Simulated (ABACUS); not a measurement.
**HfO2: band-structure run (part 1 of 2)**

System: HfO2 (3 atoms in the cell).
Method: Kohn-Sham DFT of a periodic cell, r2SCAN, SG15 ONCV 1.2 PBE, no spin polarisation (ABACUS 3.10.1).

The structure derives from an entry of the Crystallography Open Database.

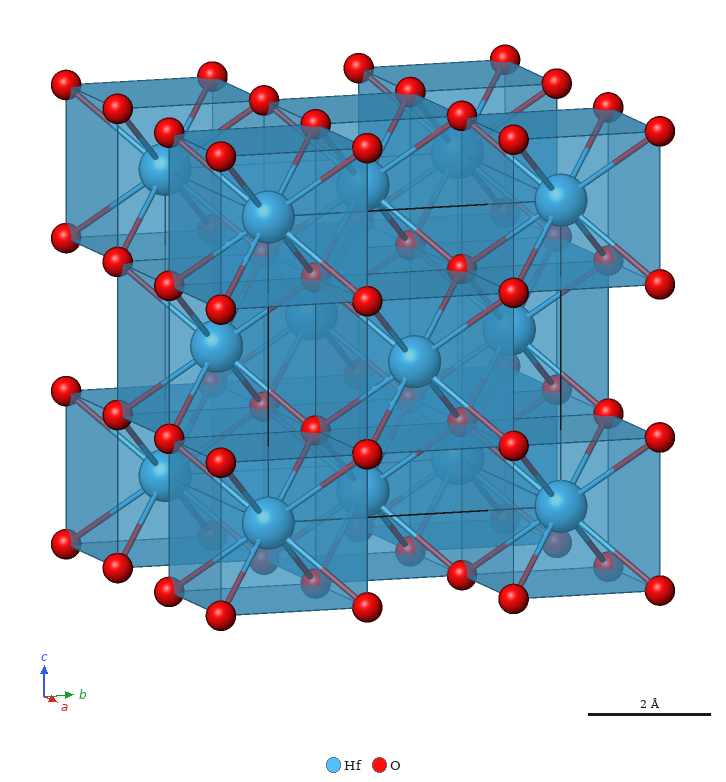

The structure (polyhedral view of the cell 4 times as large as that of the calculation, set on its symmetry axes, seen slightly off an axis; polyhedra are completed across the faces of the cell).

**Input file**
```
INPUT_PARAMETERS
suffix              HfO2
calculation         scf
basis_type          lcao
pseudo_dir          ./
orbital_dir         ./
symmetry            1
dft_functional      MGGA_X_R2SCAN+MGGA_C_R2SCAN
ecutwfc             100
pseudo_rcut         10
nspin               1
nbands              29
ks_solver           scalapack_gvx
smearing_method     fd
smearing_sigma      0.00367493
scf_thr             1e-07
scf_nmax            100
mixing_type         broyden
mixing_beta         0.7
cal_force           1
cal_stress          1
mixing_tau          1
out_mul             1
out_chg             1
out_pot             2
out_elf             1
```

**File STRU**
```
ATOMIC_SPECIES
Hf 178.4900 Hf_ONCV_PBE-1.2.upf
O 15.9990 O_ONCV_PBE-1.2.upf

NUMERICAL_ORBITAL
Hf_confined-atom_8au_3s2p2d2f.orb
O_confined-atom_6au_2s2p1d.orb

LATTICE_CONSTANT
6.8348581746

LATTICE_VECTORS
0.0000000000 0.7071067812 0.7071067812
0.7071067812 0.0000000000 0.7071067812
0.7071067812 0.7071067812 0.0000000000

ATOMIC_POSITIONS
Cartesian

Hf
0.0
1
0.0000000000 0.0000000000 0.0000000000 1 1 1

O
0.0
2
1.0606601718 1.0606601718 1.0606601718 1 1 1
0.3535533906 0.3535533906 0.3535533906 1 1 1
```

**File KPT**
```
K_POINTS
0
Gamma
7 7 7 0 0 0
```

Hardware: 4 threads of Intel Xeon (Sapphire Rapids), 16 GiB of memory available, shared host.

Launch command:
```bash
OMP_NUM_THREADS=1 mpirun -np 4 abacus > log
```

**What the program printed**
```
ABACUS v3.10.1

               Atomic-orbital Based Ab-initio Computation at UStc

 ------------------------------------------------------------------------------------

 READING GENERAL INFORMATION
                           global_out_dir = OUT.HfO2/
                           global_in_card = INPUT
                               pseudo_dir = ./
                              orbital_dir = ./
                                    DSIZE = 4
                                    GSIZE = 1

 READING UNITCELL INFORMATION
                                    ntype = 2
                  lattice constant (Bohr) = 6.83486
              lattice constant (Angstrom) = 3.61685

 READING ATOM TYPE 1
                               atom label = Hf
                      L=0, number of zeta = 3
                      L=1, number of zeta = 2
                      L=2, number of zeta = 2
                      L=3, number of zeta = 2
             number of atom for this type = 1

 READING ATOM TYPE 2
                               atom label = O
                      L=0, number of zeta = 2
                      L=1, number of zeta = 2
                      L=2, number of zeta = 1
             number of atom for this type = 2

                        TOTAL ATOM NUMBER = 3
CARTESIAN COORDINATES ( UNIT =       6.834858174600 Bohr ).
    atom                   x                   y                   z     mag                  vx                  vy                  vz
tauc_Hf1            0.0000000000        0.0000000000        0.0000000000  0.0000        0.0000000000        0.0000000000        0.0000000000
tauc_O1            1.0606601718        1.0606601718        1.0606601718  0.0000        0.0000000000        0.0000000000        0.0000000000
tauc_O2            0.3535533906        0.3535533906        0.3535533906  0.0000        0.0000000000        0.0000000000        0.0000000000

                          Volume (Bohr^3) = 225.774
                             Volume (A^3) = 33.4562

 Lattice vectors: (Cartesian coordinate: in unit of a_0)
                   +0           +0.707107           +0.707107
            +0.707107                  +0           +0.707107
            +0.707107           +0.707107                  +0
 Reciprocal vectors: (Cartesian coordinate: in unit of 2 pi/a_0)
            -0.707107           +0.707107           +0.707107
            +0.707107           -0.707107           +0.707107
            +0.707107           +0.707107           -0.707107
 The esolver type has been set to : ksdft_lcao

                PAO radial cut off (Bohr) = 10

 Read in pseudopotential file is Hf_ONCV_PBE-1.2.upf
                     pseudopotential type = NC
          exchange-correlation functional = PBE
                 nonlocal core correction = 0
                        valence electrons = 26
                                     lmax = 3
                           number of zeta = 0
                     number of projectors = 8
                           L of projector = 0
                           L of projector = 0
                           L of projector = 1
                           L of projector = 1
                           L of projector = 2
                           L of projector = 2
                           L of projector = 3
                           L of projector = 3
 XC functional updated to : MGGA_X_R2SCAN+MGGA_C_R2SCAN
          exchange-correlation functional = MGGA_X_R2SCAN+MGGA_C_R2SCAN
                PAO radial cut off (Bohr) = 10

 Read in pseudopotential file is O_ONCV_PBE-1.2.upf
                     pseudopotential type = NC
          exchange-correlation functional = PBE
                 nonlocal core correction = 0
                        valence electrons = 6
                                     lmax = 1
                           number of zeta = 0
                     number of projectors = 4
                           L of projector = 0
                           L of projector = 0
                           L of projector = 1
                           L of projector = 1
 XC functional updated to : MGGA_X_R2SCAN+MGGA_C_R2SCAN
          exchange-correlation functional = MGGA_X_R2SCAN+MGGA_C_R2SCAN
     initial pseudo atomic orbital number = 0

 SETUP THE ELECTRONS NUMBER
            electron number of element Hf = 26
      total electron number of element Hf = 26
             electron number of element O = 6
       total electron number of element O = 12
            AUTOSET number of electrons:  = 38
                           occupied bands = 19
                                   NLOCAL = 59
                                   NBANDS = 29
                                   NBANDS = 29
                                   NLOCAL = 59

%%%%%%%%%%%%%%%%%%%%%%%%%%%%%%%%%%%%%%%%%%%%%%%%%%%%%%%%%%%%%%%%%%%%%%%%%%%%%%%%%%%%%%%%%%%%%%%%%%%%%%%%%%
 Warning: the number of valence electrons in pseudopotential > 4 for Hf: [Xe] 4f14 5d2 6s2
 Pseudopotentials with additional electrons can yield (more) accurate outcomes, but may be less efficient.
 If you're confident that your chosen pseudopotential is appropriate, you can safely ignore this warning.
%%%%%%%%%%%%%%%%%%%%%%%%%%%%%%%%%%%%%%%%%%%%%%%%%%%%%%%%%%%%%%%%%%%%%%%%%%%%%%%%%%%%%%%%%%%%%%%%%%%%%%%%%%

 SETUP THE PLANE WAVE BASIS
 energy cutoff for charge/potential (unit:Ry) = 400
            fft grid for charge/potential = [ 45, 45, 45 ]
                        fft grid division = [ 3, 3, 3 ]
        big fft grid for charge/potential = [ 15, 15, 15 ]
                                     nbxx = 900
                                     nrxx = 24300

 SETUP PLANE WAVES FOR CHARGE/POTENTIAL
                    number of plane waves = 30467
                         number of sticks = 1285

 PARALLEL PW FOR CHARGE/POTENTIAL
     PROC   COLUMNS(POT)             PW
        1            321           7617
        2            321           7616
        3            321           7616
        4            322           7618
 --------------- sum -------------------
        4           1285          30467
                            number of |g| = 315
                                  max |g| = 472
                                  min |g| = 1.5

----------- Double Check Mixing Parameters Begin ------------
mixing_type: broyden
mixing_beta: 0.7
mixing_gg0: 1
mixing_gg0_min: 0.1
mixing_ndim: 8
----------- Double Check Mixing Parameters End ------------

 LATTICE VECTORS: (CARTESIAN COORDINATE: IN UNIT OF A0)
                   +0           +0.707107           +0.707107
            +0.707107                  +0           +0.707107
            +0.707107           +0.707107                  +0
                       right hand lattice = 1
                                   NORM_A = 1
                                   NORM_B = 1
                                   NORM_C = 1
                           ALPHA (DEGREE) = 60
                           BETA  (DEGREE) = 60
                           GAMMA (DEGREE) = 60

 The lattice vectors have been changed (STRU_SIMPLE.cif)

(for optimal symmetric configuration:)
                             BRAVAIS TYPE = 3
                     BRAVAIS LATTICE NAME = 03. Cubic F (face-centered)
                                    ibrav = 3
                                    IBRAV = 3
                                  BRAVAIS = FACE CENTERED CUBIC
                       LATTICE CONSTANT A = 1.41421
Original cell was already a primitive cell.
                        ROTATION MATRICES = 48
              PURE POINT GROUP OPERATIONS = 48
                   SPACE GROUP OPERATIONS = 48
                              POINT GROUP = O_h
               POINT GROUP IN SPACE GROUP = O_h

 SETUP K-POINTS
                                    nspin = 1
                   Input type of k points = Monkhorst-Pack(Gamma)
                                   nkstot = 343
                       right hand lattice = 1
(for reciprocal lattice: )
                             BRAVAIS TYPE = 2
                     BRAVAIS LATTICE NAME = 02. Cubic I (body-centered)
                                    ibrav = 2
                       right hand lattice = 1
(for k-lattice: )
                             BRAVAIS TYPE = 2
                     BRAVAIS LATTICE NAME = 02. Cubic I (body-centered)
                                    ibrav = 2
                       right hand lattice = 1
                        ROTATION MATRICES = 48
                               nkstot_ibz = 20
K-POINTS REDUCTION ACCORDING TO SYMMETRY
     IBZ    DIRECT_X    DIRECT_Y    DIRECT_Z  WEIGHT  ibz2bz
       1  0.00000000  0.00000000  0.00000000  0.0029       0
       2  0.14285714  0.14285714  0.14285714  0.0233       1
       3  0.28571429  0.28571429  0.28571429  0.0233       2
       4  0.42857143  0.42857143  0.42857143  0.0233       3
       5  0.14285714  0.14285714  0.00000000  0.0175       8
       6  0.28571429  0.14285714  0.28571429  0.0700       9
       7  0.42857143  0.28571429  0.42857143  0.0700      10
       8 -0.42857143  0.42857143  0.42857143  0.0700      11
       9  0.42857143  0.28571429  0.28571429  0.0700      12
      10  0.28571429  0.14285714  0.14285714  0.0350      13
      11  0.28571429  0.28571429  0.00000000  0.0175      16
      12  0.42857143  0.42857143  0.14285714  0.0700      17
      13 -0.28571429  0.42857143  0.42857143  0.0700      18
      14 -0.42857143  0.28571429  0.28571429  0.0350      19
      15  0.42857143  0.42857143  0.00000000  0.0175      24
      16 -0.14285714  0.42857143  0.42857143  0.0350      25
      17  0.42857143  0.28571429  0.14285714  0.0700      66
      18 -0.42857143  0.42857143  0.28571429  0.1399      67
      19 -0.42857143  0.42857143  0.14285714  0.0700      74
      20 -0.28571429  0.42857143  0.28571429  0.0700      75

                               nkstot now = 20
[... K-POINTS DIRECT COORDINATES: 20 rows ...]

           k-point number in this process = 20
       minimum distributed K point number = 20
[... stars of the k points ...]

[... K-POINTS CARTESIAN COORDINATES: 20 rows ...]

[... K-POINTS DIRECT COORDINATES: 20 rows ...]

 SETUP PLANE WAVES FOR WAVE FUNCTIONS
     energy cutoff for wavefunc (unit:Ry) = 100
              fft grid for wave functions = [ 45, 45, 45 ]
                    number of plane waves = 4957
                         number of sticks = 379

 PARALLEL PW FOR WAVE FUNCTIONS
     PROC   COLUMNS(POT)             PW
        1             95           1240
        2             94           1238
        3             95           1240
        4             95           1239
 --------------- sum -------------------
        4            379           4957

 SET NONLOCAL PSEUDOPOTENTIAL PROJECTORS
 SET NONLOCAL PSEUDOPOTENTIAL PROJECTORS
 max number of nonlocal projetors among all species is 8

 -------------------------------------------
 SELF-CONSISTENT
 -------------------------------------------

 SETUP SEARCHING RADIUS FOR PROGRAM TO SEARCH ADJACENT ATOMS
                  longest orb rcut (Bohr) = 8
   longest nonlocal projector rcut (Bohr) = 3.06
                     search radius (Bohr) = 22.1
              searching radius is (Bohr)) = 22.1
         searching radius unit is (Bohr)) = 6.83
                         PeriodicBoundary = 1
                        Radius(unit:lat0) = 3.24
                                   glayer = [ 5, 5, 5 ]
                             glayer_minus = [ 4, 4, 4 ]

Find the coordinate range of the input atom(unit:lat0).
                                  min_tau = [ -5.66, -5.66, -5.66 ]
                                  max_tau = [ 6.72, 6.72, 6.72 ]
                                BoxNumber = [ 9, 9, 9 ]

 SETUP EXTENDED REAL SPACE GRID FOR GRID INTEGRATION
                          real space grid = [ 45, 45, 45 ]
                 big cell numbers in grid = [ 15, 15, 15 ]
             meshcell numbers in big cell = [ 3, 3, 3 ]
                        extended fft grid = [ 22, 22, 22 ]
                dimension of extened grid = [ 60, 60, 60 ]
                            UnitCellTotal = 125
              Atom number in sub-FFT-grid = 3
    Local orbitals number in sub-FFT-grid = 59
                                ParaV.nnr = 72352
                                 init_chg = atomic

 LCAO ALGORITHM --------------- ION=   1  ELEC=   1--------------------------------

 Density error is 0.0972505387037
----------------------------------------------------------
     Energy           Rydberg                 eV
----------------------------------------------------------
 E_KohnSham     -510.0476795698      -6939.5546938272
 E_Harris       -513.4290601434      -6985.5607367356
 E_Fermi        1.3423557655         18.2636871539
----------------------------------------------------------

 LCAO ALGORITHM --------------- ION=   1  ELEC=   2--------------------------------

 Density error is 0.070460974377
----------------------------------------------------------
     Energy           Rydberg                 eV
----------------------------------------------------------
 E_KohnSham     -510.3742248402      -6943.9975701600
 E_Harris       -506.2094737752      -6887.3332249241
 E_Fermi        1.4893062317         20.2630508180
----------------------------------------------------------

 LCAO ALGORITHM --------------- ION=   1  ELEC=   3--------------------------------

 Density error is 0.0175281183439
----------------------------------------------------------
     Energy           Rydberg                 eV
----------------------------------------------------------
 E_KohnSham     -510.5589513064      -6946.5109026713
 E_Harris       -510.4279461483      -6944.7284860537
 E_Fermi        1.4736944664         20.0506418535
----------------------------------------------------------

 LCAO ALGORITHM --------------- ION=   1  ELEC=   4--------------------------------

 Density error is 0.00902475053611
----------------------------------------------------------
     Energy           Rydberg                 eV
----------------------------------------------------------
 E_KohnSham     -510.5575739021      -6946.4921621246
 E_Harris       -510.0190259594      -6939.1648414580
 E_Fermi        1.4634515504         19.9112798323
----------------------------------------------------------
```
